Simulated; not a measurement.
# Phonons of Co with PBEsol, PBE+D3(BJ) and PBE

Cobalt (Co) in the hexagonal space group P6₃/mmc. Each set was computed at the lattice constants that its functional gives at zero pressure. All runs share their settings: phonons by linear response on a 4 × 4 × 4 mesh of wavevectors (a plane-wave cutoff of 420 eV and 24 × 24 × 12 k-points).

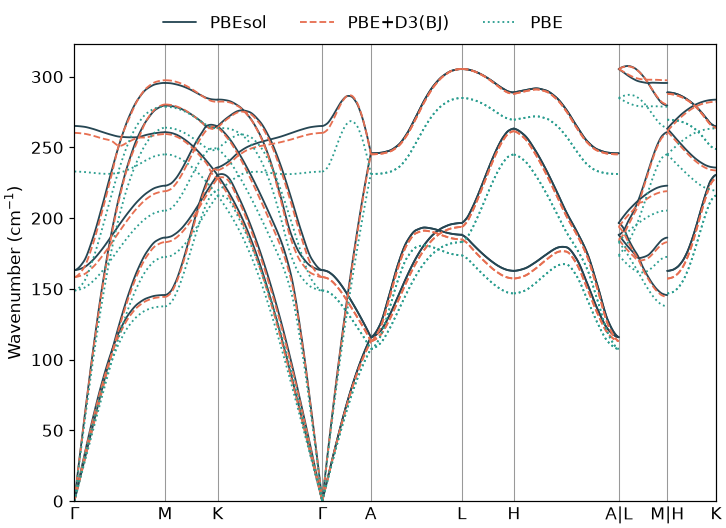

| functional | lattice constants | highest frequency on the path |
| --- | --- | --- |
| PBEsol | a = 2.457 Å and c = 3.969 Å | 308 cm⁻¹ |
| PBE+D3(BJ) | a = 2.470 Å and c = 3.992 Å | 307 cm⁻¹ |
| PBE | a = 2.494 Å and c = 4.033 Å | 287 cm⁻¹ |

The larger the cell, the lower the top of the spectrum: from PBEsol to PBE the volume grows by 4.7 % and the highest frequency falls by 6.6 %. At L the lowest branch lies at 188 cm⁻¹ (PBEsol), 185 cm⁻¹ (PBE+D3(BJ)) and 174 cm⁻¹ (PBE).

The run is spin-polarised and ferromagnetic; other magnetic orders weren't compared here.

Wall times of the underlying runs (DFPT phonons, Co, 2 atoms, k-mesh 24×24×12, cutoff 420 eV, q-mesh 4×4×4), on shared hosts:

| level | hardware | wall time |
| --- | --- | --- |
| PBEsol, spin-polarised | 8 threads of Arm Neoverse V1 | 22 min |
| PBE+D3(BJ), spin-polarised | 8 threads of Intel Xeon at 2.70GHz | 22 min |
| PBE, spin-polarised | 8 threads of Intel Xeon at 2.70GHz | 21 min |
